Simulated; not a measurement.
# ZnNi: magnetic order and moments

The task, for ZnNi: make a base run at the listed cell, then find which magnetic order is lowest.

Method: DFT PBE, scalar-relativistic, plane waves, PAW.

**1. The system as given**

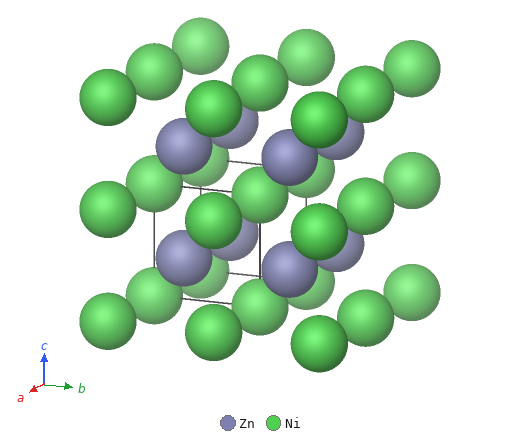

Start, viewed slightly off an axis; zinc blue, nickel green. 2×2×2 cells are drawn. Atoms on the faces are drawn again on the opposite ones.

Coordinates:

```cif
data_structure
_symmetry_space_group_name_H-M 'Pm-3m'
_symmetry_Int_Tables_number 221
_cell_length_a 2.9083
_cell_length_b 2.9083
_cell_length_c 2.9083
_cell_angle_alpha 90.000
_cell_angle_beta 90.000
_cell_angle_gamma 90.000
_cell_volume 24.60
loop_
_atom_site_label
_atom_site_type_symbol
_atom_site_symmetry_multiplicity
_atom_site_Wyckoff_symbol
_atom_site_fract_x
_atom_site_fract_y
_atom_site_fract_z
_atom_site_occupancy
Zn1 Zn 1 b 0.50000 0.50000 0.50000 1
Ni1 Ni 1 a 0.00000 0.00000 0.00000 1
```

Source of the structure: the Crystallography Open Database. It is taken as it stands there.

**2. Quick check of gap, pressure and forces**

File input.yaml:

```yaml
crystal:
  lattice:
    - [2.9083, 0.0, 0.0]
    - [0.0, 2.9083, 0.0]
    - [0.0, 0.0, 2.9083]
  atoms:
    - { symbol: Zn, position: [0.5, 0.5, 0.5] }
    - { symbol: Ni, position: [0.0, 0.0, 0.0], spin: 2.0 }
basis:
  ecutwfc: 420
kpoints:
  mp_grid: { grid: [6, 6, 6] }
hamiltonian:
  xc: pbe
scf:
  occupations: { method: gaussian, width: 0.1 }
output:
  forces: true
  stress: true
  eigenvalues: true
  populations: true
magnetization:
  spin_polarized: true
```

Run with:

```bash
dft run input.yaml --threads 1 --pin off --max-ram 2560MiB --backend cpu --events-out ev --progress --plain --runs-dir out
```

Output, cut to the lines that bear on the results:

```text
Warning: RAYON_NUM_THREADS=1 ignored (pool sized by the plan → 1); use --threads N
[...]
Pseudopotentials: kind: paw
Pseudopotential: Zn, paw, valence charge 12, recommended cutoff 420 eV (normal), Zn.paw
Pseudopotential: Ni, paw, valence charge 18, recommended cutoff 420 eV (normal), Ni.paw
Functional definition: PBE
[...]
Crystal: 2 atoms, lattice volume = 24.599 Å³
Basis set: ecut = 420 eV, 461 PW (Γ), exchange–correlation on 40×40×40 points (8 copies of the dense FFT grid, shifted against one another)
Bands: 20, of which v1, the nominal top of the filled ones, is band 15 counted from 1 (14 counted from 0)
Symmetry: 48 space group operations
Space group: Pm-3m (ITA 221), of the structure as read, at distance tolerance 2.9e-5 Å
Magnetic group: BNS 221.92 (UNI 1594), of the structure as read, at distance tolerance 2.9e-5 Å
k-points: 20 of 216
[...]
Starting moments: Σ|m| = 2 μB on 1 of 2 sites
[...]
SCF iter   1: F=—  HF=-9158.123091 eV  |F-HF|=—  |Δ(HF+E_count)|=         —  Δρ=1.57e-1 (↑1.31e-1 ↓1.57e-1)  dr2=1.47e0  dr2_m=4.35e0  M=0.439 μB ∫|m|=0.526 μB  β_m=0.30  ethr=3.10e-3  ⟨swp⟩=5.4  Hψ=3366  notcnv=0
[...]
SCF iter  12: F=-9159.215703 eV  HF=-9159.215703 eV  |F-HF|=2.92e-9  |Δ(HF+E_count)|=   2.81e-9  Δρ=2.49e-6 (↑1.72e-6 ↓2.49e-6)  dr2=3.21e-9  dr2_m=4.46e-11  M=0.117 μB ∫|m|=0.128 μB  ethr=4.54e-11  ⟨swp⟩=6.0  Hψ=3045  notcnv=0
[...]
SCF converged after 12 iterations
Magnetization: 0.1174 μB (15.0587 up, 14.9413 down)
Absolute magnetization: 0.1279 μB (∫|ρ↑−ρ↓|, with the PAW one-centre terms)
Spin contamination: 0.0024 ħ² per cell (⟨S²⟩ above its minimum at these occupations)
Per-site moments (μB) at R_I (Å): [(-0.0015692971502709813, 1.0389479437533418), (0.12194355353376585, 1.0389479437533418)]
Free energy (F): -9159.215703 eV
[...]
E sigma→0 (E₀):  -9159.211357 eV
Entropy (-TS):   -0.008691 eV (-4.346 meV/atom)
Fermi energy:    14.613350 eV
[...]
--- Forces (eV/Å), atoms counted from 1 ---
  atom   1  Zn     0.00000000    -0.00000000    -0.00000000
  atom   2  Ni    -0.00000000     0.00000000    -0.00000000
[...]
--- Stress (GPa, compression-positive) ---
       -2.357696       0.000000      -0.000000
       -0.000000      -2.357696       0.000000
       -0.000000       0.000000      -2.357696
  P = ⅓ Tr σ = -2.3577 GPa (-23.577 kbar)
--- Band table (eV; the first three rows and the last of 40) ---
  k-point 0 ↑: bands = ["-88.2449", "-48.6488", "-48.6488", "-48.6488", "4.7429", "7.2185", "7.2185", "7.9728", "7.9728", "7.9728", "12.5158", "12.5158", "13.7615", "13.7615", "13.7615", "21.7789", "21.7789", "21.7789", "27.1039", "27.1039"]
[...]
--- Löwdin populations: 2 sites ---
  site symbol       q [e]    m [muB]
     0     Zn     11.1977     0.0005
     1     Ni     18.1342     0.1230
  spilling = 0.022271 (of n_electrons = 30.000000)
```

Wall time 2.9 s (1 thread of Arm Neoverse V1, shared host); peak memory 0.3 GiB.

Site by site:

| atom | moment in the atom's sphere (μB) | Löwdin electrons |
| --- | --- | --- |
| Zn1 | 0.00 | 11.20 |
| Ni2 | 0.12 | 18.13 |

The Löwdin counts miss 0.67 of the 30 electrons, which the atomic orbitals do not span, so they are no charges.

From the probe: pressure -2.4 GPa, largest force 0.00 eV/Å, gap on this mesh none (metal). The gap decides the next run's mesh: 14×14×14 points.

**3. Base run on a denser mesh**

input.yaml: that of step 2 with these lines changed.

```diff
@@ -7,3 +7,3 @@
     - { symbol: Zn, position: [0.5, 0.5, 0.5] }
-    - { symbol: Ni, position: [0.0, 0.0, 0.0], spin: 2.0 }
+    - { symbol: Ni, position: [0.0, 0.0, 0.0], spin: 0.13 }
 basis:
@@ -11,3 +11,3 @@
 kpoints:
-  mp_grid: { grid: [6, 6, 6] }
+  mp_grid: { grid: [14, 14, 14] }
 hamiltonian:
```

Run with:

```bash
dft run input.yaml --threads 1 --pin off --max-ram 2560MiB --backend cpu --events-out ev --progress --plain --runs-dir out
```

Output, cut to the lines that bear on the results:

```text
Warning: RAYON_NUM_THREADS=1 ignored (pool sized by the plan → 1); use --threads N
[...]
Pseudopotentials: kind: paw
Pseudopotential: Zn, paw, valence charge 12, recommended cutoff 420 eV (normal), Zn.paw
Pseudopotential: Ni, paw, valence charge 18, recommended cutoff 420 eV (normal), Ni.paw
Functional definition: PBE
[...]
Crystal: 2 atoms, lattice volume = 24.599 Å³
Basis set: ecut = 420 eV, 461 PW (Γ), exchange–correlation on 40×40×40 points (8 copies of the dense FFT grid, shifted against one another)
Bands: 20, of which v1, the nominal top of the filled ones, is band 15 counted from 1 (14 counted from 0)
Symmetry: 48 space group operations
Space group: Pm-3m (ITA 221), of the structure as read, at distance tolerance 2.9e-5 Å
Magnetic group: BNS 221.92 (UNI 1594), of the structure as read, at distance tolerance 2.9e-5 Å
k-points: 120 of 2744
[...]
Starting moments: Σ|m| = 0.13 μB on 1 of 2 sites
[...]
WARN: the starting moments were not kept: the SCF closed with an absolute magnetisation of 4.3e-6 μB, where they sum to 0.13 μB in size (1 site). That is at most 0.1 of that sum. Measured as dr2_m measures the in/out step, that magnetisation stands 4.3e-11 eV from none, at or under the [...]
Spin contamination: 0.0000 ħ² per cell (⟨S²⟩ above its minimum at these occupations)
Per-site moments (μB) at R_I (Å): [(9.91472129543468e-8, 1.0389479437533418), (-4.122127239428253e-6, 1.0389479437533418)]
Free energy (F): -9159.223256 eV
[...]
E sigma→0 (E₀):  -9159.219911 eV
Entropy (-TS):   -0.006689 eV (-3.345 meV/atom)
Fermi energy:    14.720614 eV
[...]
--- Forces (eV/Å), atoms counted from 1 ---
  atom   1  Zn     0.00000000     0.00000000     0.00000000
  atom   2  Ni    -0.00000000     0.00000000     0.00000000
[...]
--- Stress (GPa, compression-positive) ---
       -2.514232      -0.000000      -0.000000
        0.000000      -2.514232       0.000000
       -0.000000       0.000000      -2.514232
  P = ⅓ Tr σ = -2.5142 GPa (-25.142 kbar)
--- Band table (eV; the first three rows and the last of 240) ---
  k-point 0 ↑: bands = ["-88.1624", "-48.5682", "-48.5682", "-48.5682", "4.7437", "7.2119", "7.2119", "7.9642", "7.9642", "7.9642", "12.6018", "12.6018", "13.8108", "13.8108", "13.8108", "21.7810", "21.7810", "21.7810", "27.1220", "27.1220"]
[...]
--- Löwdin populations: 2 sites ---
  site symbol       q [e]    m [muB]
     0     Zn     11.1841     0.0000
     1     Ni     18.1453    -0.0000
  spilling = 0.022352 (of n_electrons = 30.000000)
```

Wall time 12 s (1 thread of Arm Neoverse V1, shared host); peak memory 0.39 GiB.

Site by site:

| atom | Löwdin electrons |
| --- | --- |
| Zn1 | 11.18 |
| Ni2 | 18.15 |

The Löwdin counts miss 0.67 of the 30 electrons, which the atomic orbitals do not span, so they are no charges.

This run gives -4579.6100 eV/atom at zero smearing, pressure -2.51 GPa and no gap on the mesh. The moments have vanished. The log warns that the starting moments were lost.

**4. Start: no spin polarisation**

File input.yaml:

```yaml
crystal:
  lattice:
    - [2.9083, 0.0, 0.0]
    - [0.0, 2.9083, 0.0]
    - [0.0, 0.0, 2.9083]
  atoms:
    - { symbol: Zn, position: [0.5, 0.5, 0.5] }
    - { symbol: Ni, position: [0.0, 0.0, 0.0] }
basis:
  ecutwfc: 420
kpoints:
  mp_grid: { grid: [14, 14, 14] }
hamiltonian:
  xc: pbe
scf:
  occupations: { method: gaussian, width: 0.1 }
  lower_state_search: "off"
output:
  forces: true
  stress: true
  eigenvalues: true
  write_density: true
  write_potential: true
  elf: true
  volumetric_format: npy
```

Run with:

```bash
dft run input.yaml --threads 1 --pin off --max-ram 2560MiB --backend cpu --events-out ev --progress --plain --runs-dir out
```

Output, cut to the lines that bear on the results:

```text
Warning: RAYON_NUM_THREADS=1 ignored (pool sized by the plan → 1); use --threads N
[...]
Pseudopotentials: kind: paw
Pseudopotential: Zn, paw, valence charge 12, recommended cutoff 420 eV (normal), Zn.paw
Pseudopotential: Ni, paw, valence charge 18, recommended cutoff 420 eV (normal), Ni.paw
Functional definition: PBE
[...]
Crystal: 2 atoms, lattice volume = 24.599 Å³
Basis set: ecut = 420 eV, 461 PW (Γ), exchange–correlation on 40×40×40 points (8 copies of the dense FFT grid, shifted against one another)
Bands: 19, of which v1, the nominal top of the filled ones, is band 15 counted from 1 (14 counted from 0)
Symmetry: 48 space group operations
Space group: Pm-3m (ITA 221), of the structure as read, at distance tolerance 2.9e-5 Å
k-points: 120 of 2744
[...]
SCF iter   1: F=—  HF=-9159.222927 eV  |F-HF|=—  |Δ(HF+E_count)|=         —  Δρ=3.93e-3  dr2=2.51e-3  ethr=1.77e-3  ⟨swp⟩=5.0  Hψ=9930  notcnv=0
[...]
SCF iter   6: F=-9159.223256 eV  HF=-9159.223256 eV  |F-HF|=9.28e-9  |Δ(HF+E_count)|=   5.92e-8  Δρ=7.24e-6  dr2=6.99e-9  ethr=3.33e-10  ⟨swp⟩=9.4  Hψ=16720  notcnv=0
[...]
SCF converged after 6 iterations
Free energy (F): -9159.223256 eV
[...]
E sigma→0 (E₀):  -9159.219911 eV
Entropy (-TS):   -0.006689 eV (-3.344 meV/atom)
Fermi energy:    14.720573 eV
[...]
--- Forces (eV/Å), atoms counted from 1 ---
  atom   1  Zn     0.00000000    -0.00000000     0.00000000
  atom   2  Ni    -0.00000000    -0.00000000     0.00000000
[...]
--- Stress (GPa, compression-positive) ---
       -2.513843      -0.000000       0.000000
        0.000000      -2.513843       0.000000
        0.000000       0.000000      -2.513843
  P = ⅓ Tr σ = -2.5138 GPa (-25.138 kbar)
--- Band table (eV; the first three rows and the last of 120) ---
  k-point 0: bands = ["-88.1624", "-48.5682", "-48.5682", "-48.5682", "4.7436", "7.2118", "7.2118", "7.9640", "7.9640", "7.9640", "12.6017", "12.6017", "13.8107", "13.8107", "13.8107", "21.7810", "21.7810", "21.7810", "27.1220"]
[...]
```

Wall time 4.2 s (1 thread of Arm Neoverse V1, shared host); peak memory 0.34 GiB.

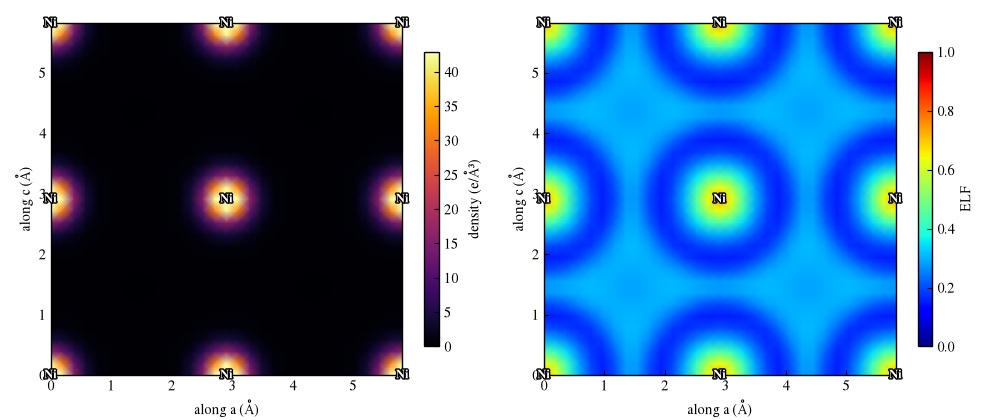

Density (left) and ELF (right) in a lattice plane of the grid's cell (edges 2.91 and 2.91 Å, at 0.000 of the third edge), which holds Ni. Only atoms in the plane are labelled; the density scale stops at 42.91 e/Å³. Both are smooth fields of the valence electrons: close to the nuclei they are not physical.

Result: -4579.6100 eV/atom at zero smearing, pressure -2.51 GPa and no gap on the mesh.

**5. Magnetic start: large parallel starting moments**

input.yaml: that of step 4 with these lines changed.

```diff
@@ -7,3 +7,3 @@
     - { symbol: Zn, position: [0.5, 0.5, 0.5] }
-    - { symbol: Ni, position: [0.0, 0.0, 0.0] }
+    - { symbol: Ni, position: [0.0, 0.0, 0.0], spin: 3.5 }
 basis:
@@ -21,5 +21,4 @@
   eigenvalues: true
-  write_density: true
-  write_potential: true
-  elf: true
-  volumetric_format: npy
+  populations: true
+magnetization:
+  spin_polarized: true
```

Run with:

```bash
dft run input.yaml --threads 1 --pin off --max-ram 2560MiB --backend cpu --events-out ev --progress --plain --runs-dir out
```

Output, cut to the lines that bear on the results:

```text
Warning: RAYON_NUM_THREADS=1 ignored (pool sized by the plan → 1); use --threads N
[...]
Pseudopotentials: kind: paw
Pseudopotential: Zn, paw, valence charge 12, recommended cutoff 420 eV (normal), Zn.paw
Pseudopotential: Ni, paw, valence charge 18, recommended cutoff 420 eV (normal), Ni.paw
Functional definition: PBE
[...]
Crystal: 2 atoms, lattice volume = 24.599 Å³
Basis set: ecut = 420 eV, 461 PW (Γ), exchange–correlation on 40×40×40 points (8 copies of the dense FFT grid, shifted against one another)
Bands: 21, of which v1, the nominal top of the filled ones, is band 15 counted from 1 (14 counted from 0)
Symmetry: 48 space group operations
Space group: Pm-3m (ITA 221), of the structure as read, at distance tolerance 2.9e-5 Å
Magnetic group: BNS 221.92 (UNI 1594), of the structure as read, at distance tolerance 2.9e-5 Å
k-points: 120 of 2744
[...]
Starting moments: Σ|m| = 3.5 μB on 1 of 2 sites
[...]
WARN: the starting moments were not kept: the SCF closed with an absolute magnetisation of 1.7e-5 μB, where they sum to 3.5 μB in size (1 site). That is at most 0.1 of that sum. Measured as dr2_m measures the in/out step, that magnetisation stands 6.9e-10 eV from none, at or under the [...]
SCF converged after 17 iterations
Magnetization: 0.0000 μB (15.0000 up, 15.0000 down)
Absolute magnetization: 0.0000 μB (∫|ρ↑−ρ↓|, with the PAW one-centre terms)
Spin contamination: 0.0000 ħ² per cell (⟨S²⟩ above its minimum at these occupations)
Per-site moments (μB) at R_I (Å): [(-1.3765222398549396e-7, 1.0389479437533418), (1.5681886514423324e-5, 1.0389479437533418)]
Free energy (F): -9159.223256 eV
[...]
E sigma→0 (E₀):  -9159.219911 eV
Entropy (-TS):   -0.006689 eV (-3.344 meV/atom)
Fermi energy:    14.720598 eV
[...]
--- Forces (eV/Å), atoms counted from 1 ---
  atom   1  Zn     0.00000000    -0.00000000    -0.00000000
  atom   2  Ni    -0.00000000    -0.00000000     0.00000000
[...]
--- Stress (GPa, compression-positive) ---
       -2.514077      -0.000000       0.000000
       -0.000000      -2.514077       0.000000
       -0.000000       0.000000      -2.514077
  P = ⅓ Tr σ = -2.5141 GPa (-25.141 kbar)
--- Band table (eV; the first three rows and the last of 240) ---
[... band rows left out ...]
[...]
--- Löwdin populations: 2 sites ---
  site symbol       q [e]    m [muB]
     0     Zn     11.1841    -0.0000
     1     Ni     18.1453     0.0000
  spilling = 0.022351 (of n_electrons = 30.000000)
```

It took 15 s on 1 thread of Arm Neoverse V1, shared host; peak memory 0.38 GiB.

Read-out: -4579.6100 eV/atom at zero smearing, pressure -2.51 GPa and no gap on the mesh. The moments have vanished. The log warns that the starting moments were lost.

**6. Start: antiferromagnetic, doubled cell, propagation vector (0, 0, 1/2)**

File input.yaml:

```yaml
crystal:
  lattice:
    - [2.9083, 0.0, 0.0]
    - [0.0, 2.9083, 0.0]
    - [0.0, 0.0, 5.8166]
  atoms:
    - { symbol: Zn, position: [0.5, 0.5, 0.25] }
    - { symbol: Ni, position: [0.0, 0.0, 0.0], spin: 2.0 }
    - { symbol: Zn, position: [0.5, 0.5, 0.75] }
    - { symbol: Ni, position: [0.0, 0.0, 0.5], spin: -2.0 }
basis:
  ecutwfc: 420
kpoints:
  mp_grid: { grid: [14, 14, 7] }
hamiltonian:
  xc: pbe
scf:
  occupations: { method: gaussian, width: 0.1 }
  lower_state_search: "off"
output:
  forces: true
  stress: true
  eigenvalues: true
  populations: true
magnetization:
  spin_polarized: true
```

Run with:

```bash
dft run input.yaml --threads 1 --pin off --max-ram 2560MiB --backend cpu --events-out ev --progress --plain --runs-dir out
```

Output, cut to the lines that bear on the results:

```text
Warning: RAYON_NUM_THREADS=1 ignored (pool sized by the plan → 1); use --threads N
[...]
Pseudopotentials: kind: paw
Pseudopotential: Zn, paw, valence charge 12, recommended cutoff 420 eV (normal), Zn.paw
Pseudopotential: Ni, paw, valence charge 18, recommended cutoff 420 eV (normal), Ni.paw
Functional definition: PBE
[...]
Crystal: 4 atoms, lattice volume = 49.198 Å³
Basis set: ecut = 420 eV, 943 PW (Γ), exchange–correlation on 40×40×80 points (8 copies of the dense FFT grid, shifted against one another)
Bands: 39, of which v1, the nominal top of the filled ones, is band 30 counted from 1 (29 counted from 0)
Symmetry: 16 space group operations
Space group: P4/mmm (ITA 123), of the structure as read, at distance tolerance 3.7e-5 Å
Magnetic group: BNS 123.348 (UNI 1008), of the structure as read, at distance tolerance 3.7e-5 Å
k-points: 144 of 1372
[...]
Starting moments: Σ|m| = 4 μB on 2 of 4 sites
Starting magnetic order: antiferromagnet; a translation exchanges its spin sublattices: spin-degenerate at every k-point
[...]
WARN: the starting moments were not kept: the SCF closed with an absolute magnetisation of 2.6e-6 μB, where they sum to 4 μB in size (2 sites). That is at most 0.1 of that sum. Measured as dr2_m measures the in/out step, that magnetisation stands 7.1e-12 eV from none, at or under the [...]
Per-site moments (μB) at R_I (Å): [(-8.041797716153492e-25, 1.0389479437533418), (-1.209863032632456e-6, 1.0389479437533418), (2.582678381390927e-24, 1.0389479437533418), (1.209863032632456e-6, 1.0389479437533418)]
Free energy (F): -18318.446511 eV
[...]
E sigma→0 (E₀):  -18318.439822 eV
Entropy (-TS):   -0.013378 eV (-3.344 meV/atom)
Fermi energy:    14.720599 eV
[...]
--- Forces (eV/Å), atoms counted from 1 ---
  atom   1  Zn     0.00000000    -0.00000000    -0.00000000
  atom   2  Ni    -0.00000000     0.00000000     0.00000000
  atom   3  Zn     0.00000000    -0.00000000     0.00000000
  atom   4  Ni    -0.00000000     0.00000000     0.00000000
[...]
--- Stress (GPa, compression-positive) ---
       -2.514091       0.000000       0.000000
        0.000000      -2.514091       0.000000
        0.000000       0.000000      -2.514089
  P = ⅓ Tr σ = -2.5141 GPa (-25.141 kbar)
--- Band table (eV; the first three rows and the last of 288) ---
[...]
--- Löwdin populations: 4 sites ---
  site symbol       q [e]    m [muB]
     0     Zn     11.1841     0.0000
     1     Ni     18.1453    -0.0000
     2     Zn     11.1841     0.0000
     3     Ni     18.1453     0.0000
  spilling = 0.022351 (of n_electrons = 60.000000)
```

It took 34 s on 1 thread of Arm Neoverse V1, shared host; peak memory 0.57 GiB.

Result: -4579.6100 eV/atom at zero smearing, pressure -2.51 GPa and no gap on the mesh. The moments have vanished. The log warns that the starting moments were lost.

**7. Which state is lowest**

All runs keep the base geometry. A propagation vector, in units of the reciprocal vectors, doubles the cell. Energies are extrapolated to zero smearing. The moments by site are integrated in spheres around the atoms, sized by the neighbour distance.

| start | ends | energy above the lowest (meV/atom) | site moments (μB) | gap on the mesh (eV) | pressure (GPa) | CPU time |
| --- | --- | --- | --- | --- | --- | --- |
| no spin | non-magnetic (imposed) | 0.00 | none | metal | -2.5 | 4.2 s |
| large parallel starting moments | non-magnetic | 0.00 | none over 0.05 | metal | -2.5 | 15 s |
| antiferromagnetic, doubled cell, propagation vector (0, 0, 1/2) | non-magnetic | 0.00 | none over 0.05 | metal | -2.5 | 34 s |

**8. Outcome**

| quantity | value |
| --- | --- |
| base run | pressure -2.5 GPa, largest force 0.00 eV/Å, no gap on the mesh |
| magnetic state | non-magnetic from all starts in the table |

What this shows: All starts in the table end without moments: as far as tried, the cell is non-magnetic at this level. A spin-polarised run here lost its starting moments, which speaks against magnetism, though one start doesn't rule it out.
